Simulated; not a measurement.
## Run report: Ti5Al15B, single-point calculation

- system: Ti5Al15B (defect cell, 21 atoms in the cell)
- method: DFT, PBE, plane waves, PAW, no spin polarisation

The structure derives from a Materials Project entry. Figures and captions count atoms from 1; the log counts them from 0 in places.

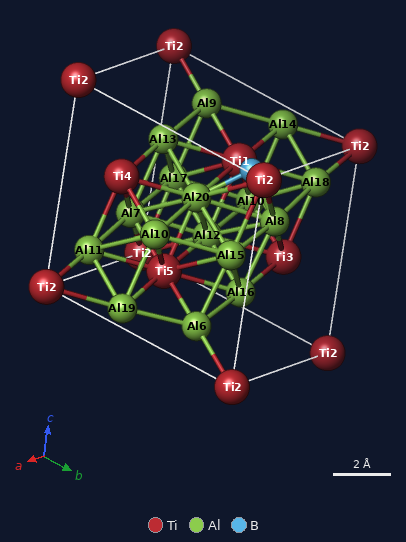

*The input geometry (ball-and-stick view of the cell of the calculation, seen slightly off an axis; atoms are numbered from 1 in the order of the input). An atom can appear more than once, as a periodic image.*

### The input
```yaml
crystal:
  lattice:
    - [-5.7680202884, -1.9226734295, 4.311404796]
    - [-1.9226734295, 5.7680202884, -4.311404796]
    - [1.9226734295, -5.7680202884, -4.311404796]
  atoms:
    - { symbol: Ti, position: [0.3751293504, 0.5848161757, 0.790061539] }
    - { symbol: Ti, position: [0.0228889557, 0.0134492706, 0.0092016698] }
    - { symbol: Ti, position: [0.1990280073, 0.7991282081, 0.3996564038] }
    - { symbol: Ti, position: [0.8052386362, 0.2050487293, 0.599945062] }
    - { symbol: Ti, position: [0.5927580548, 0.3932031262, 0.1993053174] }
    - { symbol: Al, position: [0.8029844067, 0.691374436, 0.1114281771] }
    - { symbol: Al, position: [0.4048524706, 0.0984389688, 0.3061959808] }
    - { symbol: Al, position: [0.5950900608, 0.9069646407, 0.6879641607] }
    - { symbol: Al, position: [0.1989966656, 0.2991379873, 0.8996283062] }
    - { symbol: Al, position: [0.9931500281, 0.4998101403, 0.4930628639] }
    - { symbol: Al, position: [0.6990059496, 0.0526372376, 0.1531406337] }
    - { symbol: Al, position: [0.2956895929, 0.4483668781, 0.3489450996] }
    - { symbol: Al, position: [0.4966212454, 0.2450016301, 0.7493072551] }
    - { symbol: Al, position: [0.1023435559, 0.6517686291, 0.9521969299] }
    - { symbol: Al, position: [0.9013945845, 0.8511835877, 0.5478740864] }
    - { symbol: Al, position: [0.4966100792, 0.7470873566, 0.251396846] }
    - { symbol: Al, position: [0.1023450616, 0.1499077535, 0.4503219522] }
    - { symbol: Al, position: [0.2956625615, 0.946477062, 0.8470741239] }
    - { symbol: Al, position: [0.9014077614, 0.3532949318, 0.049989347] }
    - { symbol: Al, position: [0.6990386478, 0.545601209, 0.6460883193] }
    - { symbol: B, position: [0.6990218532, 0.7990807775, 0.8996120961] }
  symmetry: { detect: false }
basis:
  ecutwfc: 420
  xc_grid: 2
kpoints:
  mp_grid: { grid: [4, 4, 4], shift: [0.5, 0.5, 0.5] }
hamiltonian:
  xc: pbe
scf:
  occupations: { method: gaussian, width: 0.1 }
  initial_density: { chi_scale: 0.0 }
output:
  forces: true
  eigenvalues: true
```

Machine: 4 threads of Oxide Virtual Turin-like (Zen 5), 32 GiB of memory available, shared host.

Launch command:
```bash
dft run input.yaml --threads 4 --pin off --max-ram 10240MiB --backend cpu --events-out ev --progress --plain --runs-dir out
```

### Log
```
Engine: dft, x86_64-unknown-linux-gnu
Pseudopotentials: kind: paw
Pseudopotential: Ti, paw, valence charge 12, recommended cutoff 420 eV (normal), Ti.paw
Pseudopotential: Al, paw, valence charge 3, recommended cutoff 420 eV (normal), Al.paw
Pseudopotential: B, paw, valence charge 3, recommended cutoff 420 eV (normal), B.paw
Functional definition: PBE
  parameter kappa = 0.804
  parameter beta = 0.06672455060314922
  exchange = pbe_x(kappa = kappa, mu = beta*pi^2/3)
  correlation = pbe_c(beta = beta)
Crystal: 21 atoms, lattice volume = 318.757 Å³
Basis set: ecut = 420 eV, 6339 PW (Γ), exchange–correlation on 100×100×100 points (8 copies of the dense FFT grid, shifted against one another)
Bands: 75, of which v1, the nominal top of the filled ones, is band 54 counted from 1 (53 counted from 0)
Symmetry: 1 space group operations
k-points: 32 of 64 (time reversal used)
Non-local potential: Ti, projectors of the file, l = 0: 3, l = 1: 2, l = 2: 3, l = 3: 1
Non-local potential: Al, projectors of the file, l = 0: 2, l = 1: 2, l = 2: 1
Non-local potential: B, projectors of the file, l = 0: 2, l = 1: 2, l = 2: 1
PAW form: soft (Blöchl's): semilocal exchange-correlation on the pseudo side does not see the compensation charge
PAW one-centre angular grid: Ti, 590 points (default); XC on 64 Gauss nodes
PAW one-centre angular grid: Al, 110 points (default); XC on 64 Gauss nodes
PAW one-centre angular grid: B, 110 points (default); XC on 64 Gauss nodes
Initial density: superposition of atomic densities (chi_scale 0, normalization cell)
Initial wavefunctions: pseudopotential atomic-orbital guess
Functional: x = pbe(κ = 0.804, μ = 0.2195149727645171), c = pbe(β = 0.06672455060314922)
SCF iter   1: F=—  HF=-20727.910484 eV  |F-HF|=—  |Δ(HF+E_count)|=         —  Δρ=4.76e-2  dr2=1.50e1  ethr=3.10e-3  ⟨swp⟩=7.1  Hψ=11689  notcnv=0
preconditioner: auto → Kerker (q_TF=auto, 2.278 Å⁻¹)  [metal: Δε(μ)=0.027 eV  Ē_g=5.706 eV  σ=0.100 eV  W_gap=0.15  n_scr=54 (ndim 8)  ℏωp=17.2 eV  f_vac=0.000  D(μ)=6.27/eV (n_scr^D=42)]
SCF iter   2: F=—  HF=-20725.127289 eV  |F-HF|=—  |Δ(HF+E_count)|=    2.78e0  Δρ=2.65e-2  dr2=4.72e0  ethr=3.10e-3  ⟨swp⟩=2.0  Hψ=4130  notcnv=0  defer=414
SCF iter   3: F=—  HF=-20723.744059 eV  |F-HF|=—  |Δ(HF+E_count)|=    1.38e0  Δρ=4.50e-3  dr2=8.26e-2  ethr=3.10e-3  ⟨swp⟩=2.4  Hψ=3346  notcnv=0  defer=414
SCF iter   4: F=—  HF=-20723.711268 eV  |F-HF|=—  |Δ(HF+E_count)|=   3.28e-2  Δρ=8.87e-4  dr2=3.00e-3  ethr=7.65e-5  ⟨swp⟩=2.9  Hψ=4352  notcnv=0  defer=400
SCF iter   5: F=—  HF=-20723.710242 eV  |F-HF|=—  |Δ(HF+E_count)|=   1.03e-3  Δρ=1.61e-4  dr2=8.65e-5  ethr=2.78e-6  ⟨swp⟩=2.0  Hψ=3021  notcnv=0  defer=400
SCF iter   6: F=—  HF=-20723.710153 eV  |F-HF|=—  |Δ(HF+E_count)|=   8.89e-5  Δρ=4.12e-5  dr2=5.34e-6  ethr=8.01e-8  ⟨swp⟩=2.0  Hψ=3478  notcnv=0  defer=400
SCF iter   7: F=—  HF=-20723.710152 eV  |F-HF|=—  |Δ(HF+E_count)|=   9.77e-7  Δρ=8.15e-6  dr2=2.81e-7  ethr=4.94e-9  ⟨swp⟩=2.0  Hψ=3228  notcnv=0  defer=400
SCF iter   8: F=-20723.710152 eV  HF=-20723.710152 eV  |F-HF|=7.65e-9  |Δ(HF+E_count)|=   6.63e-8  Δρ=1.92e-6  dr2=1.25e-8  ethr=9.26e-11  ⟨swp⟩=12.9  Hψ=11693  notcnv=0
SCF 1 converged in 8 iterations: F = -20723.710152 eV  dr2 = 1.25e-8
  greatest PAW one-centre occupation: 0.999 electrons in one spin orbital (limit 2), on the Ti atom at site 0 (counted from 0), in its partial waves of l = 0
SCF converged after 8 iterations
Free energy (F): -20723.710152 eV
Harris-Foulkes:  -20723.710152 eV  (|F-HF|=7.65e-9)
Internal energy: -20723.673246 eV  (E = F + TS)
E sigma→0 (E₀):  -20723.691699 eV
Entropy (-TS):   -0.036906 eV (-1.757 meV/atom)
Fermi energy:    9.821375 eV
--- Per-component energies (eV) ---
  E_band       = -732.233357
  E_kinetic    = 1776.892133
  E_local      = -6043.607469  (includes V_loc(G=0)·N_el)
  E_nonlocal   = 213.371731
  E_hartree    = 2668.244883
  E_xc         = -1125.910227
  E_vxc        = -1096.040338  (∫ρ·V_xc dr)
  E_paw        = -12332.993296  (= ΣΔE_a)
  E_vpaw       = -919.339831  (= ΣTr[D̂ρ^β])
  E_aug_tail   = 0.000580  (compensation charges beyond the density's cutoff)
  E_ewald      = -5879.671580
  E_smearing   = -0.036906  (= −TS)
  E_closure    = 0.000000  (closes the sum)
  Σ components = -20723.710152   (vs F -20723.710152, Δ=0.00e0)
--- Forces (eV/Å), atoms counted from 1 ---
  atom   1  Ti    -0.00088737     0.00143101    -0.00014453
  atom   2  Ti     0.00031259    -0.00192282     0.00048020
  atom   3  Ti    -0.00023091     0.00072771    -0.00010673
  atom   4  Ti    -0.00413122     0.00408577     0.00007170
  atom   5  Ti     0.00390476    -0.00502312    -0.00007800
  atom   6  Al    -0.00058774     0.00336247     0.00068913
  atom   7  Al     0.00176760     0.00188294     0.00032873
  atom   8  Al     0.00152323    -0.00150002     0.00079580
  atom   9  Al    -0.00025649    -0.00043422     0.00018150
  atom  10  Al    -0.00219357    -0.00216981    -0.00019438
  atom  11  Al     0.00022618    -0.00008222    -0.00446450
  atom  12  Al    -0.00013811    -0.00118216    -0.00172721
  atom  13  Al    -0.00017231    -0.00222453    -0.00043507
  atom  14  Al     0.00030104     0.00102783    -0.00177047
  atom  15  Al    -0.00010223     0.00198970    -0.00092357
  atom  16  Al    -0.00051556    -0.00256259     0.00081583
  atom  17  Al     0.00018036     0.00071902     0.00139201
  atom  18  Al    -0.00051622    -0.00062180     0.00157422
  atom  19  Al     0.00028105     0.00237927     0.00103419
  atom  20  Al     0.00091425    -0.00034705     0.00401788
  atom  21  B      0.00032057     0.00046465    -0.00153647
  max |Σ_I F_I| component: 2.67e-7 eV/Å
--- Band table (eV; the first three rows and the last of 32) ---
  k-point 0: bands = ["-46.6667", "-46.6660", "-46.5940", "-46.4981", "-46.4980", "-23.0042", "-23.0007", "-22.9968", "-22.9879", "-22.9517", "-22.9359", "-22.9267", "-22.9258", "-22.9256", "-22.9173", "-22.8407", "-22.7866", "-22.7845", "-22.7625", "-22.7613", "-0.3704", "1.1982", "1.8117", "1.9017", "2.9387", "3.1557", "3.5236", "3.5782", "3.8527", "4.1381", "5.0233", "5.2147", "5.4487", "5.7634", "5.9448", "6.4253", "6.8316", "7.1759", "7.2015", "7.4321", "7.8224", "7.9617", "8.2741", "8.4380", "8.5223", "8.5487", "8.6331", "8.7905", "9.0232", "9.0292", "9.1310", "9.2741", "9.4447", "9.6239", "9.9441", "10.3332", "10.8538", "10.9786", "11.0292", "11.2088", "11.2470", "11.3711", "11.5574", "11.5670", "11.6483", "11.7503", "11.8970", "11.9929", "12.1677", "12.2994", "12.5095", "12.7006", "12.7481", "12.9525", "13.0970"]
  k-point 1: bands = ["-46.6666", "-46.6660", "-46.5940", "-46.4981", "-46.4980", "-23.0038", "-23.0009", "-22.9967", "-22.9882", "-22.9517", "-22.9356", "-22.9269", "-22.9262", "-22.9254", "-22.9172", "-22.8407", "-22.7866", "-22.7845", "-22.7623", "-22.7614", "0.0305", "0.6923", "1.3918", "1.6451", "2.9220", "3.2958", "3.8353", "4.1685", "4.2897", "4.4363", "4.9267", "5.0038", "5.5428", "5.6104", "6.2385", "6.2728", "6.6733", "7.0768", "7.1030", "7.2579", "7.6275", "7.7317", "7.7893", "8.3549", "8.3894", "8.5687", "8.7193", "8.8782", "9.1066", "9.2321", "9.2730", "9.4073", "9.4878", "9.5593", "9.9946", "10.0429", "10.4421", "10.8052", "11.1106", "11.2011", "11.3445", "11.4014", "11.4327", "11.6298", "11.6873", "11.8993", "11.9073", "12.2692", "12.3889", "12.4690", "12.5063", "12.6697", "12.7109", "12.8817", "13.0159"]
  k-point 2: bands = ["-46.6667", "-46.6660", "-46.5940", "-46.4980", "-46.4980", "-23.0043", "-23.0007", "-22.9968", "-22.9879", "-22.9517", "-22.9359", "-22.9270", "-22.9257", "-22.9254", "-22.9174", "-22.8407", "-22.7866", "-22.7844", "-22.7620", "-22.7617", "-0.3646", "1.1433", "1.8514", "1.9366", "2.6274", "3.2272", "3.6813", "3.7498", "3.8934", "4.4910", "4.8161", "5.0277", "5.4211", "5.7493", "6.0103", "6.1418", "6.5824", "7.1623", "7.1979", "7.7215", "8.0033", "8.0673", "8.1884", "8.3180", "8.4108", "8.5225", "8.6613", "8.8490", "8.9434", "9.0734", "9.1373", "9.2302", "9.4074", "9.8588", "9.9325", "10.2954", "10.5224", "11.0298", "11.1499", "11.2490", "11.2743", "11.4061", "11.5087", "11.5270", "11.5968", "11.6400", "12.0071", "12.1423", "12.2119", "12.4689", "12.5418", "12.7012", "12.8253", "13.0208", "13.2025"]
  k-point 31: bands = ["-46.6667", "-46.6660", "-46.5940", "-46.4981", "-46.4980", "-23.0042", "-23.0007", "-22.9968", "-22.9879", "-22.9517", "-22.9359", "-22.9267", "-22.9258", "-22.9256", "-22.9173", "-22.8407", "-22.7866", "-22.7845", "-22.7625", "-22.7613", "-0.3704", "1.1982", "1.8117", "1.9016", "2.9387", "3.1557", "3.5236", "3.5783", "3.8527", "4.1380", "5.0233", "5.2147", "5.4487", "5.7634", "5.9448", "6.4253", "6.8316", "7.1760", "7.2015", "7.4321", "7.8224", "7.9617", "8.2741", "8.4380", "8.5223", "8.5487", "8.6330", "8.7905", "9.0233", "9.0292", "9.1310", "9.2741", "9.4447", "9.6239", "9.9441", "10.3332", "10.8538", "10.9786", "11.0292", "11.2088", "11.2470", "11.3711", "11.5575", "11.5670", "11.6483", "11.7503", "11.8970", "11.9929", "12.1677", "12.2995", "12.5095", "12.7006", "12.7481", "12.9525", "13.0970"]
```

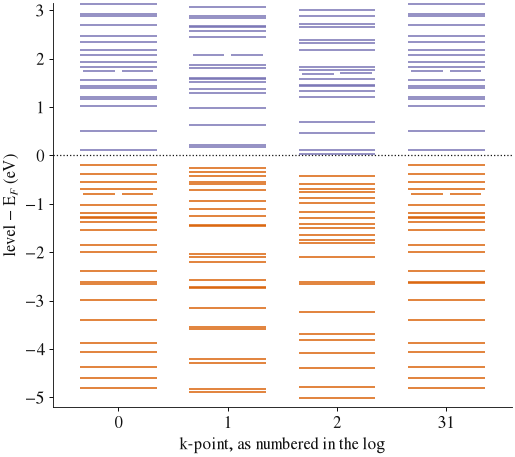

*Kohn–Sham levels near the Fermi level (dotted) at the few k-points that the log prints; levels within 0.02 eV of each other stand side by side.*

The system is metallic on the full mesh.

### Key numbers

- outcome: converged
- electrons treated: 108
- free energy: −20723.7102 eV
- Fermi energy: 9.821 eV
- gap on the k-point mesh: none (metallic)
- largest force (length of the vector): 0.006 eV/Å
- wall time: 23 s (CPU time 87 s)
- peak memory: 1.2 GiB

### Remarks

Settings chosen away from the usual ones: crystal.symmetry set to {"detect": false}; scf.initial_density.chi_scale set to 0.0.
